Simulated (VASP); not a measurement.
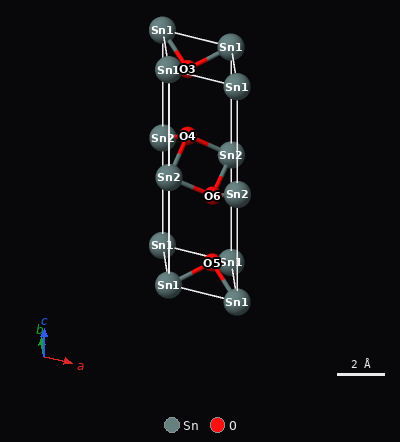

Figure 1. The structure (ball-and-stick view of the cell of the calculation, seen at an oblique angle; atoms are numbered from 1 in the order of the input). Near neighbours in the crystal (not all of them lie inside the picture): Sn has 6 O at 2.10 to 2.16 Å; O has 3 Sn at 2.10 to 2.16 Å.

**What a change does: single-point calculation on SnO2**

System: SnO2 (6 atoms in the cell).
Method of run A: Kohn-Sham DFT of a periodic cell, PBE, VASP PAW PBE potentials, soft, no spin polarisation (VASP 6.6.1).

The structure derives from a Materials Project entry. 

INCAR, run A:
```
PREC     = Accurate       # precision mode
ENCUT    = 400            # plane-wave cutoff, eV
EDIFF    = 1E-8           # SCF threshold, eV
ISMEAR   = 0              # smearing method
SIGMA    = 0.02           # smearing width, eV
LREAL    = False          # projectors in reciprocal space
LASPH    = True           # aspherical terms in the spheres
NELM     = 80             # most SCF steps
ALGO     = Fast           # electronic algorithm
ISIF     = 2              # what is computed and relaxed
LWAVE    = False          # write WAVECAR
LCHARG   = False          # write CHGCAR
GGA      = PE             # functional
NBANDS   = 35             # bands
```

KPOINTS, run A:
```
Automatic mesh
0
Gamma
  7 7 3
```

POSCAR, run A:
```
SnO2
1.0
    3.2305756168      0.0000000000      0.0000000000
   -1.6152878084      2.7977605530      0.0000000000
    0.0000000000      0.0000000000     10.7905620000
Sn O
2 4
Direct
   -0.0048370000     -0.0035510000     -0.0012030000
    0.0010700000     -0.0019340000      0.4982440000
    0.3357310000      0.6658720000      0.9053200000
    0.3356140000      0.6729900000      0.5946320000
    0.6637120000      0.3322060000      0.0942840000
    0.6663690000      0.3349980000      0.4048160000
```

Command:
```bash
cat potpaw_PBE.64/Sn_d/POTCAR potpaw_PBE.64/O_s/POTCAR > POTCAR
mpirun -np 1 vasp_std > vasp.out
```

Hardware: 1 thread of Intel Xeon @ 2.50GHz (Skylake/Cascade Lake), 128 GiB of memory available, shared host.

OSZICAR and lines of OUTCAR (run A):
```
N       E                     dE             d eps       ncg     rms          rms(c)
DAV:   1     0.559879384084E+03    0.55988E+03   -0.22327E+04  5402   0.179E+03
DAV:   2     0.343798407015E+02   -0.52550E+03   -0.50288E+03  5413   0.524E+02
DAV:   3    -0.391617533559E+02   -0.73542E+02   -0.72873E+02  5788   0.186E+02
DAV:   4    -0.421695421289E+02   -0.30078E+01   -0.30025E+01  6249   0.419E+01
DAV:   5    -0.422577434230E+02   -0.88201E-01   -0.88190E-01  6758   0.733E+00    0.255E+01
RMM:   6    -0.362430522768E+02    0.60147E+01   -0.17807E+01  6371   0.255E+01    0.382E+01
RMM:   7    -0.363873229747E+02   -0.14427E+00   -0.18987E+00  6753   0.729E+00    0.349E+01
[...]
RMM:  16    -0.362400812649E+02    0.49361E-03   -0.21357E-03  7008   0.258E-01    0.222E-01
RMM:  17    -0.362400769985E+02    0.42664E-05   -0.42725E-04  7678   0.124E-01    0.266E-02
RMM:  18    -0.362400862151E+02   -0.92166E-05   -0.87307E-05  7893   0.573E-02    0.563E-02
RMM:  19    -0.362400860985E+02    0.11661E-06   -0.18750E-05  8112   0.266E-02    0.293E-02
RMM:  20    -0.362400879372E+02   -0.18387E-05   -0.66665E-06  7329   0.146E-02    0.363E-02
RMM:  21    -0.362400861627E+02    0.17745E-05   -0.16866E-06  6870   0.959E-03    0.116E-02
RMM:  22    -0.362400860744E+02    0.88306E-07   -0.56012E-07  6920   0.409E-03    0.101E-02
RMM:  23    -0.362400857174E+02    0.35695E-06   -0.24291E-07  6462   0.320E-03    0.954E-04
RMM:  24    -0.362400857169E+02    0.58299E-09   -0.58423E-08  5755   0.133E-03
   1 F= -.36240086E+02 E0= -.36240086E+02  d E =-.192325E-37
[... from OUTCAR:]
  free energy    TOTEN  =       -36.24008572 eV
  energy without entropy =      -36.24008572  energy(sigma->0) =      -36.24008572
 E-fermi :   2.4858     XC(G=0):  -9.1995     alpha+bet :-10.7200
  free  energy   TOTEN  =       -36.2400857169 eV
  energy  without entropy=      -36.2400857169  energy(sigma->0) =      -36.24008572
```

For run B the input was changed thus:
```diff
-EDIFF    = 1E-8           # SCF threshold, eV
+EDIFF    = 1E-6           # SCF threshold, eV
```

Predict how the results change.

Both reach the same energy, so the change doesn't alter the result. The SCF takes 22 iterations against 24.

OSZICAR and lines of OUTCAR (run B):
```
N       E                     dE             d eps       ncg     rms          rms(c)
DAV:   1     0.559879384084E+03    0.55988E+03   -0.22327E+04  5402   0.179E+03
DAV:   2     0.343798407015E+02   -0.52550E+03   -0.50288E+03  5413   0.524E+02
DAV:   3    -0.391617533559E+02   -0.73542E+02   -0.72873E+02  5788   0.186E+02
DAV:   4    -0.421695421289E+02   -0.30078E+01   -0.30025E+01  6249   0.419E+01
DAV:   5    -0.422577434230E+02   -0.88201E-01   -0.88190E-01  6758   0.733E+00    0.255E+01
RMM:   6    -0.362430522768E+02    0.60147E+01   -0.17807E+01  6371   0.255E+01    0.382E+01
RMM:   7    -0.363873229747E+02   -0.14427E+00   -0.18987E+00  6753   0.729E+00    0.349E+01
RMM:   8    -0.366358006476E+02   -0.24848E+00   -0.12382E+00  6151   0.700E+00    0.206E+01
RMM:   9    -0.364142872482E+02    0.22151E+00   -0.12132E-01  6713   0.257E+00    0.119E+01
RMM:  10    -0.363269912621E+02    0.87296E-01   -0.61268E-02  6679   0.169E+00    0.105E+01
RMM:  11    -0.362976704691E+02    0.29321E-01   -0.23887E-02  6782   0.917E-01    0.836E+00
RMM:  12    -0.362695197009E+02    0.28151E-01   -0.16556E-02  6881   0.823E-01    0.604E+00
RMM:  13    -0.362522102514E+02    0.17309E-01   -0.14556E-02  6936   0.663E-01    0.404E+00
RMM:  14    -0.362435965629E+02    0.86137E-02   -0.97429E-03  6772   0.544E-01    0.213E+00
RMM:  15    -0.362405748716E+02    0.30217E-02   -0.53383E-03  6729   0.406E-01    0.856E-01
RMM:  16    -0.362400812649E+02    0.49361E-03   -0.21357E-03  7007   0.258E-01    0.222E-01
RMM:  17    -0.362400770012E+02    0.42637E-05   -0.42728E-04  7676   0.124E-01    0.266E-02
RMM:  18    -0.362400862184E+02   -0.92172E-05   -0.87332E-05  7744   0.573E-02    0.564E-02
RMM:  19    -0.362400860741E+02    0.14430E-06   -0.18524E-05  6729   0.269E-02    0.293E-02
RMM:  20    -0.362400879120E+02   -0.18379E-05   -0.65870E-06  5631   0.160E-02    0.352E-02
RMM:  21    -0.362400862561E+02    0.16559E-05   -0.19081E-06  4462   0.116E-02    0.142E-02
RMM:  22    -0.362400860051E+02    0.25108E-06   -0.73611E-07  3419   0.568E-03
   1 F= -.36240086E+02 E0= -.36240086E+02  d E =-.183325E-39
[... from OUTCAR:]
  free energy    TOTEN  =       -36.24008601 eV
  energy without entropy =      -36.24008601  energy(sigma->0) =      -36.24008601
 E-fermi :   2.4913     XC(G=0):  -9.1995     alpha+bet :-10.7200
  free  energy   TOTEN  =       -36.2400860051 eV
  energy  without entropy=      -36.2400860051  energy(sigma->0) =      -36.24008601
```

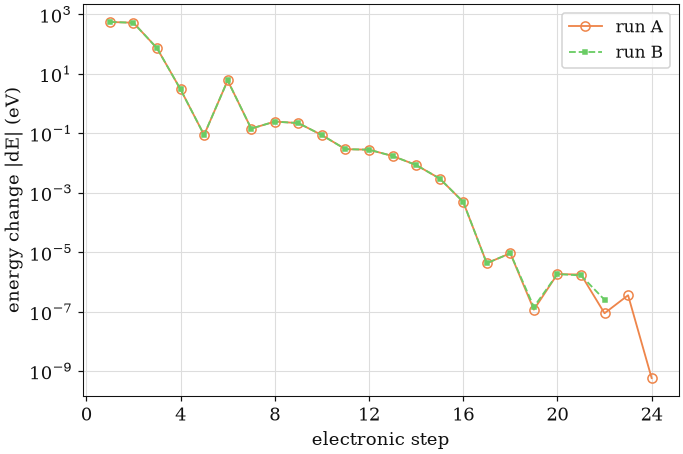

Figure 2. Convergence of the two runs: energy change |dE| against the electronic step. Run A takes 24 steps in all, and run B takes 22.

The two runs side by side:

```csv
quantity,run A,run B
outcome,converged,converged
free energy per atom (eV),−6.0400,−6.0400
gap on the mesh (eV),2.06,2.06
pressure (GPa),−0.07,−0.08
largest force (eV/Å),0.423,0.423
SCF iterations,24,22
irreducible k-points,74,74
plane waves at Γ,1789,1789
```

For run B: The settings depart from the standard set-up of this series, which can bear on the numbers.

Cost: of two timed runs behind this (PBE single point; inputs of 6 atoms), the shorter needed 4.2 min of wall time and the longer 4.8 min, on one MPI rank of Intel Xeon Platinum 8259CL (Skylake/Cascade Lake). The machines were shared, so the times are rough.
